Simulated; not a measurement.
**AlHO (singlet): one geometry, many settings at scale of all distances = 1.000**

What do other methods and options give for AlHO (singlet) at this geometry, and how long do they take?

Computed with an electronic-structure code, Gaussian basis. Level: the settings change from run to run.

27 further runs of the same task are left out: 18 for a known fault of the program, 5 that didn't finish, 4 set aside as unsound or not needed.

## 1. The system

The geometry derives from a PBE0/def2-TZVP stationary point (not a proven minimum). All distances are scaled together.

3 atoms, charge 0, spin multiplicity 1.

Atoms are counted from 1 here; the program's logs count them from 0.

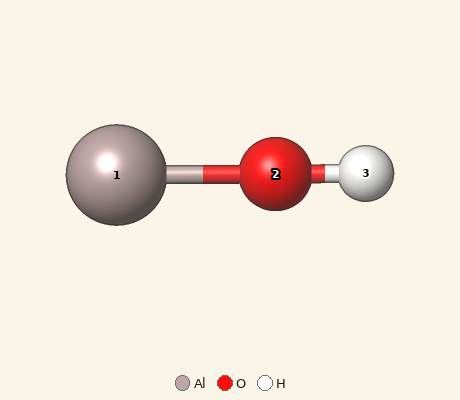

The geometry (aluminium light grey, oxygen red, hydrogen white); atoms are numbered from 1 in the order of the file.

## 2. MRCISD+Q(4,6)/def2-SVP

in.yaml

```yaml
crystal:
  periodic: [false, false, false]
  atoms:
    - {symbol: Al, position_ang: [0.000000, 0.000000, 1.432992]}
    - {symbol: O, position_ang: [0.000000, 0.000000, -0.241478]}
    - {symbol: H, position_ang: [0.000000, 0.000000, -1.191514]}
basis:
  gaussian: {orbitals: def2-SVP}
correlation: {method: fic_mrcisd_q, electrons: outside_noble_gas, active_space: {window: {electrons: 4, orbitals: 6}}}
```

Command:

```
$ dft run in.yaml --threads 1 --pin off --events-out ev --progress --plain --max-ram 2393MiB
```

Log:

```text
Functional definition: HF
  name "HF"
  cite "Fock, Z. Phys. 61, 126 (1930) doi:10.1007/BF01340294"
  parent pbe
  exchange = exact_x
  correlation = 0
341 factors; integrals over basis functions are off by at most 1.0e-3 eV
mean field evaluation 1: about -8630.3880 eV, gradient 3.8e1 eV
mean field evaluation 2: about -8630.3912 eV, gradient 3.8e1 eV
mean field evaluation 4: about -8633.1936 eV, gradient 1.6e0 eV
mean field evaluation 8: about -8633.2104 eV, gradient 8.4e-2 eV
mean field -8633.21042956 eV, -317.2646314862 hartree, gradient 1.4e-6 eV, S^2 0.000000; 0 other end points of the search recorded, 0 dependent functions left out
reference -8633.21042956 eV, -317.2646314862 hartree; 11, 11 occupied and 26, 26 virtual orbitals, 341 factors
state -8634.57404200 eV, -317.3147433188 hartree
contracted CI cycle   1: correlation 0.00000000 eV, 0.0000000000 hartree, residual 2.52e1 eV
contracted CI cycle   2: correlation -5.04619800 eV, -0.1854443562 hartree, residual 4.35e0 eV
contracted CI cycle   3: correlation -5.24629144 eV, -0.1927976544 hartree, residual 1.26e0 eV
contracted CI cycle   4: correlation -5.26817544 eV, -0.1936018765 hartree, residual 4.01e-1 eV
contracted CI cycle   5: correlation -5.27063027 eV, -0.1936920899 hartree, residual 1.64e-1 eV
contracted CI cycle   6: correlation -5.27101272 eV, -0.1937061446 hartree, residual 5.51e-2 eV
contracted CI cycle   7: correlation -5.27104997 eV, -0.1937075135 hartree, residual 1.66e-2 eV
contracted CI cycle   8: correlation -5.27105331 eV, -0.1937076362 hartree, residual 4.59e-3 eV
contracted CI cycle   9: correlation -5.27105356 eV, -0.1937076456 hartree, residual 1.46e-3 eV
contracted CI cycle  10: correlation -5.27105359 eV, -0.1937076466 hartree, residual 4.62e-4 eV
state -8634.57404200 eV, -317.3147433188 hartree; corrected -8640.15111190 eV, -317.5196968576 hartree
Total energy: -8640.15111190 eV, -317.5196968576 hartree
```

Run time: 2.6 s. Hardware: 1 thread of AMD EPYC 7R43, shared host.

From the report: 69 determinants; active occupations 1.98, 1.89, 0.05, 0.05, 0.02, 0.01.

## 3. CCSDT(Q) on UHF/6-31G

in.yaml

```yaml
crystal:
  periodic: [false, false, false]
  atoms:
    - {symbol: Al, position_ang: [0.000000, 0.000000, 1.432992]}
    - {symbol: O, position_ang: [0.000000, 0.000000, -0.241478]}
    - {symbol: H, position_ang: [0.000000, 0.000000, -1.191514]}
basis:
  gaussian: {orbitals: 6-31G}
magnetization: {spin_polarized: true, initial_magnetization: 0}
correlation: {method: ccsdt_q, electrons: outside_noble_gas, diis_vectors: 1}
output: {forces: true}
```

Same command.

Log:

```text
Functional definition: HF
  name "HF"
  cite "Fock, Z. Phys. 61, 126 (1930) doi:10.1007/BF01340294"
  parent pbe
  exchange = exact_x
  correlation = 0
436 factors; integrals over basis functions are off by at most 1.1e-7 eV
mean field evaluation 1: about -8633.0284 eV, gradient 2.6e1 eV
mean field evaluation 2: about -8633.0332 eV, gradient 2.6e1 eV
mean field evaluation 4: about -8635.8047 eV, gradient 9.9e-1 eV
mean field evaluation 8: about -8635.8180 eV, gradient 7.3e-4 eV
mean field evaluation 16: about -8634.5038 eV, gradient 4.7e0 eV
mean field -8635.81804454 eV, -317.3604595690 hartree, gradient 2.5e-6 eV, S^2 0.000000; 2 other end points of the search recorded, 0 dependent functions left out
6 core orbitals not correlated: weight in the atoms' cores, before any rotation towards them, 1.000 or more for the frozen orbitals, at most 0.000 for the correlated occupied ones
reference -8635.81804454 eV, -317.3604595690 hartree; 5, 5 occupied and 13, 13 virtual orbitals, 436 factors
second order -4.14651230 eV of doubles, -0.00000000 eV of singles
cycle   1  -4.20249517 eV  change   -5.6e-2 eV  update   9.3e-2
cycle   2  -4.41021952 eV  change   -2.1e-1 eV  update   4.9e-2
cycle   3  -4.46581464 eV  change   -5.6e-2 eV  update   2.6e-2
cycle   4  -4.52089763 eV  change   -5.5e-2 eV  update   1.2e-2
cycle   5  -4.52651634 eV  change   -5.6e-3 eV  update   8.6e-3
cycle   6  -4.53911481 eV  change   -1.3e-2 eV  update   5.2e-3
cycle   7  -4.54233705 eV  change   -3.2e-3 eV  update   3.0e-3
cycle   8  -4.54764804 eV  change   -5.3e-3 eV  update   1.6e-3
cycle   9  -4.54746888 eV  change    1.8e-4 eV  update   1.2e-3
cycle  10  -4.54888900 eV  change   -1.4e-3 eV  update   7.5e-4
cycle  11  -4.54914976 eV  change   -2.6e-4 eV  update   4.5e-4
cycle  12  -4.54979415 eV  change   -6.4e-4 eV  update   2.5e-4
cycle  13  -4.54971255 eV  change    8.2e-5 eV  update   1.9e-4
cycle  14  -4.54990806 eV  change   -2.0e-4 eV  update   1.2e-4
cycle  15  -4.54993513 eV  change   -2.7e-5 eV  update   7.1e-5
cycle  16  -4.55002454 eV  change   -8.9e-5 eV  update   4.1e-5
cycle  17  -4.55000709 eV  change    1.7e-5 eV  update   3.0e-5
cycle  18  -4.55003574 eV  change   -2.9e-5 eV  update   2.0e-5
cycle  19  -4.55003899 eV  change   -3.3e-6 eV  update   1.1e-5
cycle  20  -4.55005166 eV  change   -1.3e-5 eV  update   6.3e-6
cycle  21  -4.55004862 eV  change    3.0e-6 eV  update   4.4e-6
cycle  22  -4.55005267 eV  change   -4.1e-6 eV  update   3.0e-6
cycle  23  -4.55005306 eV  change   -3.8e-7 eV  update   1.5e-6
cycle  24  -4.55005478 eV  change   -1.7e-6 eV  update   9.1e-7
cycle  25  -4.55005430 eV  change    4.8e-7 eV  update   6.0e-7
cycle  26  -4.55005487 eV  change   -5.6e-7 eV  update   4.3e-7
perturbative correction -0.01895946 eV, -0.0006967472 hartree
the calculation of the forces begins
Total energy: -8640.38705886 eV, -317.5283677484 hartree
Atom 0 at     0.000000     0.000000     1.432992 Å, force    -0.000000    -0.000000     1.197839 eV/Å
Atom 1 at     0.000000     0.000000    -0.241478 Å, force     0.000000    -0.000000    -0.638838 eV/Å
Atom 2 at     0.000000     0.000000    -1.191514 Å, force     0.000000     0.000000    -0.559001 eV/Å
Dipole moment:    -0.000000    -0.000000    -0.259665 e Å
```

Run time: 24 s. Hardware: 1 thread of AMD EPYC 7R43, shared host.

From the report: ⟨S²⟩ of the determinant 0.000 (pure singlet: 0.00); correlation -4.5690 eV; T1 0.020; largest double amplitude 0.10.

## 4. CCSDT(Q) on UHF/6-31G

Edit in.yaml of step 3 so:

```diff
@@ -9,3 +9,2 @@
 magnetization: {spin_polarized: true, initial_magnetization: 0}
-correlation: {method: ccsdt_q, electrons: outside_noble_gas, diis_vectors: 1}
-output: {forces: true}
+correlation: {method: ccsdt_q, electrons: all}
```

The command is unchanged.

Log:

```text
Functional definition: HF
  name "HF"
  cite "Fock, Z. Phys. 61, 126 (1930) doi:10.1007/BF01340294"
  parent pbe
  exchange = exact_x
  correlation = 0
436 factors; integrals over basis functions are off by at most 1.1e-7 eV
mean field evaluation 1: about -8633.0284 eV, gradient 2.6e1 eV
mean field evaluation 2: about -8633.0332 eV, gradient 2.6e1 eV
mean field evaluation 4: about -8635.8047 eV, gradient 9.9e-1 eV
mean field evaluation 8: about -8635.8180 eV, gradient 7.3e-4 eV
mean field evaluation 16: about -8634.5038 eV, gradient 4.7e0 eV
mean field -8635.81804454 eV, -317.3604595690 hartree, gradient 2.5e-6 eV, S^2 0.000000; 2 other end points of the search recorded, 0 dependent functions left out
reference -8635.81804454 eV, -317.3604595690 hartree; 11, 11 occupied and 13, 13 virtual orbitals, 436 factors
second order -4.27055428 eV of doubles, -0.00000000 eV of singles
cycle   1  -4.31743667 eV  change   -4.7e-2 eV  update   9.3e-2
cycle   2  -4.52698387 eV  change   -2.1e-1 eV  update   4.9e-2
cycle   3  -4.66718708 eV  change   -1.4e-1 eV  update   2.6e-2
cycle   4  -4.67033368 eV  change   -3.1e-3 eV  update   7.0e-3
cycle   5  -4.66618951 eV  change    4.1e-3 eV  update   3.5e-3
cycle   6  -4.66686030 eV  change   -6.7e-4 eV  update   1.3e-3
cycle   7  -4.66737373 eV  change   -5.1e-4 eV  update   4.7e-4
cycle   8  -4.66720507 eV  change    1.7e-4 eV  update   1.8e-4
cycle   9  -4.66722018 eV  change   -1.5e-5 eV  update   5.8e-5
cycle  10  -4.66725188 eV  change   -3.2e-5 eV  update   2.7e-5
cycle  11  -4.66723940 eV  change    1.2e-5 eV  update   9.7e-6
cycle  12  -4.66724117 eV  change   -1.8e-6 eV  update   3.6e-6
cycle  13  -4.66724225 eV  change   -1.1e-6 eV  update   1.4e-6
perturbative correction -0.01908601 eV, -0.0007013978 hartree
Total energy: -8640.50437280 eV, -317.5326789561 hartree
```

It took 22 s on 1 thread of AMD EPYC 7R43, shared host; peak memory 0.44 GiB.

From the report: ⟨S²⟩ of the determinant 0.000 (pure singlet: 0.00); correlation -4.6863 eV; T1 0.014; largest double amplitude 0.10.

## 5. CCSD(T)/def2-SVP

Edit in.yaml of step 4 so:

```diff
@@ -7,4 +7,6 @@
 basis:
-  gaussian: {orbitals: 6-31G}
+  gaussian: {orbitals: def2-SVP}
 magnetization: {spin_polarized: true, initial_magnetization: 0}
-correlation: {method: ccsdt_q, electrons: all}
+hamiltonian: {xc: {name: PBE0}}
+correlation: {method: ccsd_t, electrons: outside_noble_gas}
+scf: {lower_state_search: off}
```

The command is unchanged.

Log:

```text
Functional definition: PBE0
  name "PBE0"
  cite "Adamo & Barone, J. Chem. Phys. 110, 6158 (1999) doi:10.1063/1.478522"
  cite "Perdew, Burke & Ernzerhof, Phys. Rev. Lett. 77, 3865 (1996) doi:10.1103/PhysRevLett.77.3865"
  parent pbe
  parameter a = 0.25
  parameter kappa = 0.804
  parameter beta = 0.06672455060314922
  exchange = (1 - a)*pbe_x(kappa = kappa, mu = beta*pi^2/3) + a*exact_x
  correlation = pbe_c(beta = beta)
these checks for a lower state are left out or cut short: stability, starts, cluster_reference, orbital_swaps, neighbouring_geometries, increment
341 factors; integrals over basis functions are off by at most 1.0e-3 eV
mean field evaluation 1: about -8646.7533 eV, gradient 3.8e1 eV
mean field evaluation 2: about -8646.7913 eV, gradient 3.8e1 eV
mean field evaluation 4: about -8651.8137 eV, gradient 4.7e0 eV
mean field evaluation 8: about -8651.9919 eV, gradient 1.4e-1 eV
mean field evaluation 16: about -8651.9921 eV, gradient 2.9e-6 eV
mean field -8651.99206055 eV, -317.9548436942 hartree, gradient 2.9e-6 eV, S^2 0.000000; 0 other end points of the search recorded, 0 dependent functions left out
6 core orbitals not correlated: weight in the atoms' cores, before any rotation towards them, 1.000 or more for the frozen orbitals, at most 0.000 for the correlated occupied ones
reference -8632.98210886 eV, -317.2562408553 hartree; 5, 5 occupied and 26, 26 virtual orbitals, 341 factors
second order -6.67822691 eV of doubles, -0.14337692 eV of singles
cycle   1  -6.69758653 eV  change    1.2e-1 eV  update   9.3e-2
cycle   2  -6.90911813 eV  change   -2.1e-1 eV  update   4.1e-2
cycle   3  -7.00077566 eV  change   -9.2e-2 eV  update   1.5e-2
cycle   4  -6.99897237 eV  change    1.8e-3 eV  update   2.8e-3
cycle   5  -6.99867147 eV  change    3.0e-4 eV  update   8.1e-4
cycle   6  -6.99863574 eV  change    3.6e-5 eV  update   2.0e-4
cycle   7  -6.99858248 eV  change    5.3e-5 eV  update   6.2e-5
cycle   8  -6.99859577 eV  change   -1.3e-5 eV  update   1.7e-5
cycle   9  -6.99860023 eV  change   -4.5e-6 eV  update   5.9e-6
perturbative correction -0.17404588 eV, -0.0063960682 hartree
Total energy: -8640.15475497 eV, -317.5198307381 hartree
Checks for a lower state left out: stability, starts, cluster_reference, orbital_swaps, neighbouring_geometries, increment
```

It took 1.9 s on 1 thread of AMD EPYC 7R43, shared host.

From the report: ⟨S²⟩ of the determinant 0.000 (pure singlet: 0.00); correlation -7.1726 eV; T1 0.009; largest double amplitude 0.11. The orbitals are Kohn-Sham ones, so correlation energy and T1 don't compare with those on Hartree-Fock orbitals.

## 6. CASSCF(6,7)/6-31G*

in.yaml

```yaml
crystal:
  periodic: [false, false, false]
  atoms:
    - {symbol: Al, position_ang: [0.000000, 0.000000, 1.432992]}
    - {symbol: O, position_ang: [0.000000, 0.000000, -0.241478]}
    - {symbol: H, position_ang: [0.000000, 0.000000, -1.191514]}
basis:
  gaussian: {orbitals: "6-31G*"}
correlation: {active_space: {window: {electrons: 6, orbitals: 7}}}
```

Same command.

Log:

```text
Functional definition: HF
  name "HF"
  cite "Fock, Z. Phys. 61, 126 (1930) doi:10.1007/BF01340294"
  parent pbe
  exchange = exact_x
  correlation = 0
322 factors; integrals over basis functions are off by at most 7.4e-4 eV
mean field evaluation 1: about -8633.5753 eV, gradient 3.8e1 eV
mean field evaluation 2: about -8633.5812 eV, gradient 3.8e1 eV
mean field evaluation 4: about -8636.3797 eV, gradient 1.7e0 eV
mean field evaluation 8: about -8636.3962 eV, gradient 8.7e-2 eV
mean field -8636.39621309 eV, -317.3817068714 hartree, gradient 3.4e-6 eV, S^2 0.000000; 0 other end points of the search recorded, 0 dependent functions left out
reference -8636.39621309 eV, -317.3817068714 hartree; 11, 11 occupied and 25, 25 virtual orbitals, 322 factors
state -8638.97976056 eV, -317.4766504897 hartree
2 active orbitals were swapped for others, from the solution at -8638.40033561 eV, -317.4553570155 hartree to that at -8638.97976056 eV, -317.4766504897 hartree; typed "places" are swapped only where nearly empty or full, and so, without "given_window_search", are "orbital_numbers", "shells" and a window whose orbitals a file names under [Active]
the orbitals are reached from a further start. From the first start the search ends at -8638.39592919 eV, -317.4551950828 hartree
Total energy: -8638.97976056 eV, -317.4766504897 hartree
```

Wall time 18 s (1 thread of AMD EPYC 7R43, shared host).

From the report: 1,225 determinants; active occupations 1.98, 1.98, 1.97, 0.02, 0.02, 0.02, 0.00.

## 7. The runs in one table

Where basis and cores are those of an earlier FCI/6-31G run (-8640.3848 eV), and the state is the same kind, the miss against it is given.

| level | correlated | functions | energy (eV) | from FCI (meV) | time |
| --- | --- | --- | --- | --- | --- |
| MRCISD+Q(4,6)/def2-SVP | outside noble gas | 37 | -8640.1511 |  | 2.6 s |
| CCSDT(Q) on UHF/6-31G | outside noble gas | 24 | -8640.3871 | -2.2 | 24 s |
| CCSDT(Q) on UHF/6-31G | all | 24 | -8640.5044 |  | 22 s |
| CCSD(T)/def2-SVP (on PBE0 orbitals) | outside noble gas | 37 | -8640.1548 |  | 1.9 s |
| CASSCF(6,7)/6-31G* |  | 36 | -8638.9798 |  | 18 s |

## 8. What came out

```
quantity                                       value
    runs                                           5
quickest  CCSD(T)/def2-SVP (on PBE0 orbitals), 1.9 s
 slowest                 CCSDT(Q) on UHF/6-31G, 24 s
```

In words: Total energies in different bases, with other cores or another treatment of relativity can't be set against each other. CCSDT(Q) on UHF/6-31G took 12 times as long as CCSD(T)/def2-SVP (on PBE0 orbitals); the jobs differ in more than the method.
